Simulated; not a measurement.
# Migration path: V_S in SrAl₂S₄

An S vacancy in SrAl₂S₄ (Cccm), in a supercell of 56 atoms with charge +2. A path for an S atom between two relaxed sites was found by the nudged elastic band method with three images, the highest of which climbs to the saddle (PBEsol). Points are images; the line only guides the eye.

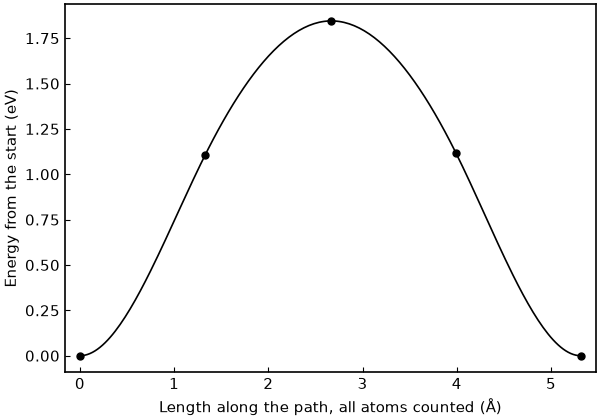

The barrier is 1.85 eV, the same both ways to within 0.01 eV. At the highest image the moving S atom is 2.35 Å from its nearest neighbour, an Al atom, against 2.27 Å at the start. With an assumed attempt frequency of 10¹³ per second, that means about 0.0032 hops per second at 600 K. Charged cells stand in a uniform background. The host's structure is taken as given; whether SrAl₂S₄ has it at room conditions isn't tested.

Unless a measurement is named, the values are calculated.

The run (nudged elastic band, PBEsol, Sr8Al16S31, 55 atoms, charge +2, k-mesh 1×1×1, cutoff 420 eV) took 15 min on 4 threads of Arm Neoverse V2, shared host.
